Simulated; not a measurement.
# Infrared spectrum of ZrO₂ from first principles

ZrO₂, cubic, space group Fm3̄m (No. 225); a = 5.026 Å. The modes were computed with LDA by linear response, at the computed lattice constants. Each line is drawn with a width of 10 cm⁻¹, chosen for the plot; the lines are those of transverse modes, and the longitudinal ones of polar modes lie higher.

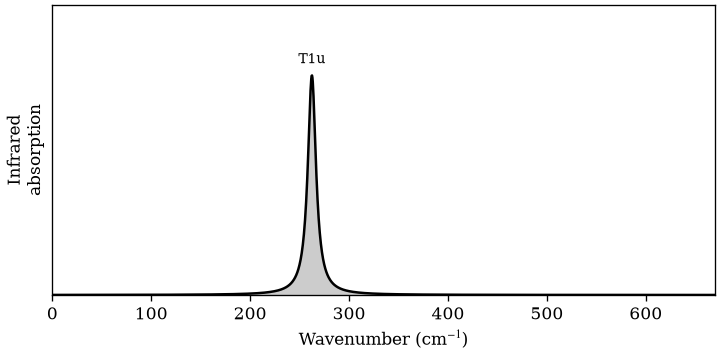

The primitive cell has three atoms, so there are 6 optical modes at the zone centre; they fall on two frequencies. Only the T1u mode at 262.4 cm⁻¹ shows in the infrared spectrum. The vibrations raise the dielectric constant from 5.80 (electrons alone) to 37.1. By the Lyddane–Sachs–Teller relation the longitudinal partner of the single infrared mode then lies at 664 cm⁻¹.

| frequency (cm⁻¹) | modes | symmetry | infrared (strongest = 100) |
| --- | --- | --- | --- |
| 262.4 | 3 | T1u | 100 |
| 580.3 | 3 | T2g | 0 |

Pure ZrO₂ takes this form only at high temperature.

Measured cost: 31 s on 4 threads of Intel Xeon at 2.50GHz (Skylake/Cascade Lake), shared host (DFPT phonons, LDA, ZrO2, 3 atoms, k-mesh 8×8×8, cutoff 420 eV).
